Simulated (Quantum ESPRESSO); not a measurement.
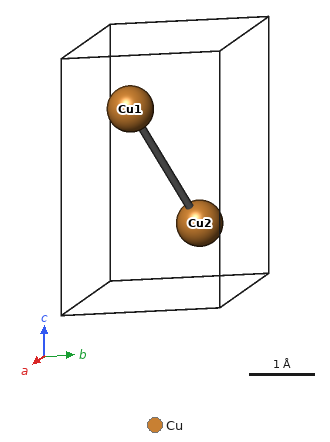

Figure 1. The input geometry (ball-and-stick view of the cell of the calculation, seen slightly off an axis; atoms are numbered from 1 in the order of the input). An atom can appear more than once, as a periodic image. Near neighbours in the periodic cell (some may lie outside the picture): Cu has 12 Cu at 2.52 to 2.53 Å.

# Relaxation of cell and atoms, with input and output: Cu (part 1 of 3)

The run: relaxation of cell and atoms of Cu (P6₃/mmc, 2 atoms in the cell). Method and program: Kohn-Sham DFT of a periodic cell, PBEsol, GBRV 1.5 PBEsol, no spin polarisation (Quantum ESPRESSO 7.5).

The structure derives from a Materials Project entry.

Log:
```
This program is part of the open-source Quantum ESPRESSO suite
     for quantum simulation of materials; please cite
         "P. Giannozzi et al., J. Phys.:Condens. Matter 21 395502 (2009);
         "P. Giannozzi et al., J. Phys.:Condens. Matter 29 465901 (2017);
         "P. Giannozzi et al., J. Chem. Phys. 152 154105 (2020);
          URL
     in publications or presentations arising from this work. More details at

     Message from routine setup:
     using ibrav=0 with symmetry is DISCOURAGED, use correct ibrav instead

     K-points division:     npool     =       2
     Subspace diagonalization in iterative solution of the eigenvalue problem:
     a serial algorithm will be used

     G-vector sticks info
     --------------------
     sticks:   dense  smooth     PW     G-vecs:    dense   smooth      PW
     Sum         703     361    109                24731     8761    1545

     Using Slab Decomposition

     bravais-lattice index     =            0
     lattice parameter (alat)  =       8.0000  a.u.
     unit-cell volume          =     154.3430 (a.u.)^3
     number of atoms/cell      =            2
     number of atomic types    =            1
     number of electrons       =        38.00
     number of Kohn-Sham states=           27
     kinetic-energy cutoff     =      56.0000  Ry
     charge density cutoff     =     448.0000  Ry
     scf convergence threshold =      4.0E-10
     mixing beta               =       0.5000
     number of iterations used =            8  plain     mixing
     energy convergence thresh.=      1.0E-05
     force convergence thresh. =      4.0E-04
     press convergence thresh. =      3.0E-01
     Exchange-correlation= SLA  PW   PSX  PSC
                           (   1   4  10   8   0   0   0)
     nstep                     =           40

     celldm(1)=   8.000000  celldm(2)=   0.000000  celldm(3)=   0.000000
     celldm(4)=   0.000000  celldm(5)=   0.000000  celldm(6)=   0.000000

     crystal axes: (cart. coord. in units of alat)
               a(1) = (   0.598594   0.000000   0.000000 )
               a(2) = (  -0.299297   0.518397   0.000000 )
               a(3) = (   0.000000   0.000000   0.971454 )

     reciprocal axes: (cart. coord. in units 2 pi/alat)
               b(1) = (  1.670583  0.964511 -0.000000 )
               b(2) = (  0.000000  1.929023  0.000000 )
               b(3) = (  0.000000 -0.000000  1.029385 )

     PseudoPot. # 1 for Cu read from file:
     cu_pbesol_v1.2.uspp.F.UPF
     Pseudo is Ultrasoft + core correction, Zval = 19.0
     Generated by new atomic code, or converted to UPF format
     Using radial grid of  867 points,  6 beta functions with:
                l(1) =   0
                l(2) =   0
                l(3) =   1
                l(4) =   1
                l(5) =   2
                l(6) =   2
     Q(r) pseudized with  8 coefficients,  rinner =    1.150   1.150   1.150
                                                       1.150   1.150

     atomic species   valence    mass     pseudopotential
     Cu               19.00    63.54600     Cu( 1.00)

     24 Sym. Ops., with inversion, found (12 have fractional translation)

   Cartesian axes

     site n.     atom                  positions (alat units)
         1        Cu     tau(   1) = (   0.2992968   0.1727991   0.7285906  )
         2        Cu     tau(   2) = (  -0.0000000   0.3455982   0.2428635  )

     number of k points=    76  Fermi-Dirac smearing, width (Ry)=  0.0037
                       cart. coord. in units 2pi/alat
        k(    1) = (   0.0000000   0.0000000   0.0000000), wk =   0.0019841
        k(    2) = (   0.0000000   0.0000000   0.1470550), wk =   0.0039683
        k(    3) = (   0.0000000   0.0000000   0.2941099), wk =   0.0039683
        k(    4) = (   0.0000000   0.0000000   0.4411649), wk =   0.0039683
        k(    5) = (   0.0000000   0.1607519   0.0000000), wk =   0.0119048
        k(    6) = (   0.0000000   0.1607519   0.1470550), wk =   0.0238095
        k(    7) = (   0.0000000   0.1607519   0.2941099), wk =   0.0238095
        k(    8) = (   0.0000000   0.1607519   0.4411649), wk =   0.0238095
        k(    9) = (   0.0000000   0.3215038   0.0000000), wk =   0.0119048
        k(   10) = (   0.0000000   0.3215038   0.1470550), wk =   0.0238095
        k(   11) = (   0.0000000   0.3215038   0.2941099), wk =   0.0238095
        k(   12) = (   0.0000000   0.3215038   0.4411649), wk =   0.0238095
        k(   13) = (   0.0000000   0.4822556   0.0000000), wk =   0.0119048
        k(   14) = (   0.0000000   0.4822556   0.1470550), wk =   0.0238095
        k(   15) = (   0.0000000   0.4822556   0.2941099), wk =   0.0238095
        k(   16) = (   0.0000000   0.4822556   0.4411649), wk =   0.0238095
        k(   17) = (   0.0000000   0.6430075   0.0000000), wk =   0.0119048
        k(   18) = (   0.0000000   0.6430075   0.1470550), wk =   0.0238095
        k(   19) = (   0.0000000   0.6430075   0.2941099), wk =   0.0238095
        k(   20) = (   0.0000000   0.6430075   0.4411649), wk =   0.0238095
        k(   21) = (   0.0000000   0.8037594   0.0000000), wk =   0.0119048
        k(   22) = (   0.0000000   0.8037594   0.1470550), wk =   0.0238095
        k(   23) = (   0.0000000   0.8037594   0.2941099), wk =   0.0238095
        k(   24) = (   0.0000000   0.8037594   0.4411649), wk =   0.0238095
        k(   25) = (   0.0000000  -0.9645113   0.0000000), wk =   0.0059524
        k(   26) = (   0.0000000  -0.9645113   0.1470550), wk =   0.0119048
        k(   27) = (   0.0000000  -0.9645113   0.2941099), wk =   0.0119048
        k(   28) = (   0.0000000  -0.9645113   0.4411649), wk =   0.0119048
        k(   29) = (   0.1392152   0.2411278   0.0000000), wk =   0.0119048
        k(   30) = (   0.1392152   0.2411278   0.1470550), wk =   0.0238095
        k(   31) = (   0.1392152   0.2411278   0.2941099), wk =   0.0238095
        k(   32) = (   0.1392152   0.2411278   0.4411649), wk =   0.0238095
        k(   33) = (   0.1392152   0.4018797   0.0000000), wk =   0.0238095
        k(   34) = (   0.1392152   0.4018797   0.1470550), wk =   0.0476190
        k(   35) = (   0.1392152   0.4018797   0.2941099), wk =   0.0476190
        k(   36) = (   0.1392152   0.4018797   0.4411649), wk =   0.0476190
        k(   37) = (   0.1392152   0.5626316   0.0000000), wk =   0.0238095
        k(   38) = (   0.1392152   0.5626316   0.1470550), wk =   0.0476190
        k(   39) = (   0.1392152   0.5626316   0.2941099), wk =   0.0476190
        k(   40) = (   0.1392152   0.5626316   0.4411649), wk =   0.0476190
        k(   41) = (   0.1392152   0.7233835   0.0000000), wk =   0.0238095
        k(   42) = (   0.1392152   0.7233835   0.1470550), wk =   0.0476190
        k(   43) = (   0.1392152   0.7233835   0.2941099), wk =   0.0476190
        k(   44) = (   0.1392152   0.7233835   0.4411649), wk =   0.0476190
        k(   45) = (   0.1392152   0.8841353   0.0000000), wk =   0.0238095
        k(   46) = (   0.1392152   0.8841353   0.1470550), wk =   0.0476190
        k(   47) = (   0.1392152   0.8841353   0.2941099), wk =   0.0476190
        k(   48) = (   0.1392152   0.8841353   0.4411649), wk =   0.0476190
        k(   49) = (   0.2784304   0.4822556   0.0000000), wk =   0.0119048
        k(   50) = (   0.2784304   0.4822556   0.1470550), wk =   0.0238095
        k(   51) = (   0.2784304   0.4822556   0.2941099), wk =   0.0238095
        k(   52) = (   0.2784304   0.4822556   0.4411649), wk =   0.0238095
        k(   53) = (   0.2784304   0.6430075   0.0000000), wk =   0.0238095
        k(   54) = (   0.2784304   0.6430075   0.1470550), wk =   0.0476190
        k(   55) = (   0.2784304   0.6430075   0.2941099), wk =   0.0476190
        k(   56) = (   0.2784304   0.6430075   0.4411649), wk =   0.0476190
        k(   57) = (   0.2784304   0.8037594   0.0000000), wk =   0.0238095
        k(   58) = (   0.2784304   0.8037594   0.1470550), wk =   0.0476190
        k(   59) = (   0.2784304   0.8037594   0.2941099), wk =   0.0476190
        k(   60) = (   0.2784304   0.8037594   0.4411649), wk =   0.0476190
        k(   61) = (   0.2784304   0.9645113   0.0000000), wk =   0.0119048
        k(   62) = (   0.2784304   0.9645113   0.1470550), wk =   0.0238095
        k(   63) = (   0.2784304   0.9645113   0.2941099), wk =   0.0238095
        k(   64) = (   0.2784304   0.9645113   0.4411649), wk =   0.0238095
        k(   65) = (   0.4176456   0.7233835   0.0000000), wk =   0.0119048
        k(   66) = (   0.4176456   0.7233835   0.1470550), wk =   0.0238095
        k(   67) = (   0.4176456   0.7233835   0.2941099), wk =   0.0238095
        k(   68) = (   0.4176456   0.7233835   0.4411649), wk =   0.0238095
        k(   69) = (   0.4176456   0.8841353   0.0000000), wk =   0.0238095
        k(   70) = (   0.4176456   0.8841353   0.1470550), wk =   0.0476190
        k(   71) = (   0.4176456   0.8841353   0.2941099), wk =   0.0476190
        k(   72) = (   0.4176456   0.8841353   0.4411649), wk =   0.0476190
        k(   73) = (   0.5568609   0.9645113   0.0000000), wk =   0.0039683
        k(   74) = (   0.5568609   0.9645113   0.1470550), wk =   0.0079365
        k(   75) = (   0.5568609   0.9645113   0.2941099), wk =   0.0079365
        k(   76) = (   0.5568609   0.9645113   0.4411649), wk =   0.0079365

     Dense  grid:    24731 G-vectors     FFT dimensions: (  36,  36,  54)

     Smooth grid:     8761 G-vectors     FFT dimensions: (  24,  24,  40)

     Check: negative core charge=   -0.000002

     Initial potential from superposition of free atoms

     starting charge      36.0000, renormalised to      38.0000
     Starting wfcs are   26 randomized atomic wfcs +    1 random wfcs

     Self-consistent Calculation

     iteration #  1     ecut=    56.00 Ry     beta= 0.50
     Davidson diagonalization with overlap
     ethr =  1.00E-02,  avg # of iterations =  5.4

     total energy              =    -801.89551630 Ry
     estimated scf accuracy    <      10.35332668 Ry

     iteration #  2     ecut=    56.00 Ry     beta= 0.50
     Davidson diagonalization with overlap
     ethr =  1.00E-02,  avg # of iterations =  3.0

     total energy              =    -805.86653283 Ry
     estimated scf accuracy    <      11.09221633 Ry

     iteration #  3     ecut=    56.00 Ry     beta= 0.50
     Davidson diagonalization with overlap
     ethr =  1.00E-02,  avg # of iterations =  2.0

     total energy              =    -807.03804809 Ry
     estimated scf accuracy    <       0.50211242 Ry

     iteration #  4     ecut=    56.00 Ry     beta= 0.50
     Davidson diagonalization with overlap
     ethr =  1.32E-03,  avg # of iterations =  1.2

     total energy              =    -807.10111760 Ry
     estimated scf accuracy    <       0.17473706 Ry

     iteration #  5     ecut=    56.00 Ry     beta= 0.50
     Davidson diagonalization with overlap
     ethr =  4.60E-04,  avg # of iterations =  1.5

     total energy              =    -806.96356278 Ry
     estimated scf accuracy    <       0.47672739 Ry

     iteration #  6     ecut=    56.00 Ry     beta= 0.50
     Davidson diagonalization with overlap
     ethr =  4.60E-04,  avg # of iterations =  2.0

     total energy              =    -807.02315657 Ry
     estimated scf accuracy    <       0.00702509 Ry

     iteration #  7     ecut=    56.00 Ry     beta= 0.50
     Davidson diagonalization with overlap
     ethr =  1.85E-05,  avg # of iterations =  3.3

     total energy              =    -807.02377558 Ry
     estimated scf accuracy    <       0.00233716 Ry

     iteration #  8     ecut=    56.00 Ry     beta= 0.50
     Davidson diagonalization with overlap
     ethr =  6.15E-06,  avg # of iterations =  2.4

     total energy              =    -807.02536084 Ry
     estimated scf accuracy    <       0.01133203 Ry

     iteration #  9     ecut=    56.00 Ry     beta= 0.50
     Davidson diagonalization with overlap
     ethr =  6.15E-06,  avg # of iterations =  1.0

     total energy              =    -807.02342829 Ry
     estimated scf accuracy    <       0.00768698 Ry

     iteration # 10     ecut=    56.00 Ry     beta= 0.50
     Davidson diagonalization with overlap
     ethr =  6.15E-06,  avg # of iterations =  2.0

     total energy              =    -807.02401045 Ry
     estimated scf accuracy    <       0.00053828 Ry

[... 53 further cycles ...]
     iteration # 11     ecut=    56.00 Ry     beta= 0.50
     Davidson diagonalization with overlap
     ethr =  1.79E-06,  avg # of iterations =  1.2

     total energy              =    -807.02402446 Ry
     estimated scf accuracy    <       0.00033638 Ry

     iteration # 12     ecut=    56.00 Ry     beta= 0.50
     Davidson diagonalization with overlap
     ethr =  8.85E-07,  avg # of iterations =  1.1

     total energy              =    -807.02399912 Ry
     estimated scf accuracy    <       0.00009516 Ry

     iteration # 13     ecut=    56.00 Ry     beta= 0.50
     Davidson diagonalization with overlap
     ethr =  2.50E-07,  avg # of iterations =  2.0

     total energy              =    -807.02401937 Ry
     estimated scf accuracy    <       0.00000143 Ry

     iteration # 14     ecut=    56.00 Ry     beta= 0.50
     Davidson diagonalization with overlap
     ethr =  3.77E-09,  avg # of iterations =  3.5

     total energy              =    -807.02401620 Ry
     estimated scf accuracy    <       0.00001609 Ry

     iteration # 15     ecut=    56.00 Ry     beta= 0.50
     Davidson diagonalization with overlap
     ethr =  3.77E-09,  avg # of iterations =  2.7

     total energy              =    -807.02401811 Ry
     estimated scf accuracy    <       0.00000021 Ry

     iteration # 16     ecut=    56.00 Ry     beta= 0.50
     Davidson diagonalization with overlap
     ethr =  5.61E-10,  avg # of iterations =  1.0

     total energy              =    -807.02401806 Ry
     estimated scf accuracy    <       0.00000023 Ry

     iteration # 17     ecut=    56.00 Ry     beta= 0.50
     Davidson diagonalization with overlap
     ethr =  5.61E-10,  avg # of iterations =  1.0

     total energy              =    -807.02401807 Ry
     estimated scf accuracy    <       0.00000002 Ry

     iteration # 18     ecut=    56.00 Ry     beta= 0.50
     Davidson diagonalization with overlap
     ethr =  4.40E-11,  avg # of iterations =  2.3

     total energy              =    -807.02401808 Ry
     estimated scf accuracy    <          1.1E-09 Ry

     iteration # 19     ecut=    56.00 Ry     beta= 0.50
     Davidson diagonalization with overlap
     ethr =  3.02E-12,  avg # of iterations =  2.0

     total energy              =    -807.02401808 Ry
     estimated scf accuracy    <          6.6E-10 Ry

     iteration # 20     ecut=    56.00 Ry     beta= 0.50
     Davidson diagonalization with overlap
     ethr =  1.73E-12,  avg # of iterations =  2.0

     End of self-consistent calculation

          k = 0.0000 0.0000 0.0000 (  1099 PWs)   bands (ev):
```

Cost: the PBEsol cell relaxation behind this (2 atoms in its input) took 2.2 min of wall time on 2 MPI ranks of Arm Neoverse V2. Launch command: `OMP_NUM_THREADS=1 mpirun -n 2 pw.x -nk 2 -in pw.in > pw.out`. The host was shared, so the time is rough.
